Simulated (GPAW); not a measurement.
# X-ray absorption near the L₃ edge of Ag beside the emission into the same level

Ag in the cubic space group Im3̄m, a = 3.311 Å. The nearest neighbours of the Ag atom in question are 14 Ag at 2.87 to 3.31 Å. The Ag L₃ edge was computed with LDA in GPAW, from dipole transitions into the empty bands. The core level stays filled, so the final states are those of the ground state. The lines are broadened by a Gaussian of 2.4 eV full width that widens to 3.5 eV at 25 eV.

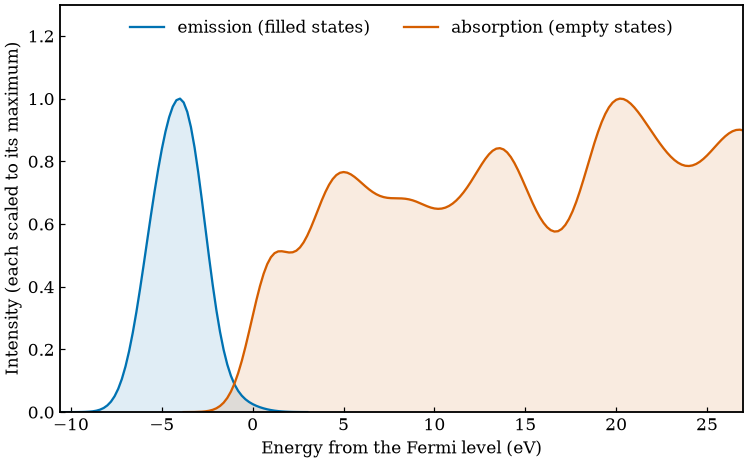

The emission is strongest 4.0 eV below the Fermi level, the absorption 20.2 eV above it. There is no gap on the mesh used, so the filled and empty parts meet. Both parts show d and s states of the Ag atom: emission the filled ones, absorption the empty ones. Small even ripples can come from the mesh. The L₂ edge, which follows at higher energy, isn't included. The missing core hole would change the absorption, in the first few eV most of all. This is not the usual form of Ag, which has the space group Fm3̄m.

Run times and hardware (GPAW, LDA, Ag, 1 atom, cutoff 430 eV), all on 4 MPI ranks of Arm Neoverse V2, shared host:

| run | k-mesh | spectrum's k-mesh | empty bands | wall time |
| --- | --- | --- | --- | --- |
| SCF | 10×10×10 | – | – | 4.2 s |
| core-level spectrum | 14×14×14 | 11×11×11 | 14 | 6.8 s |
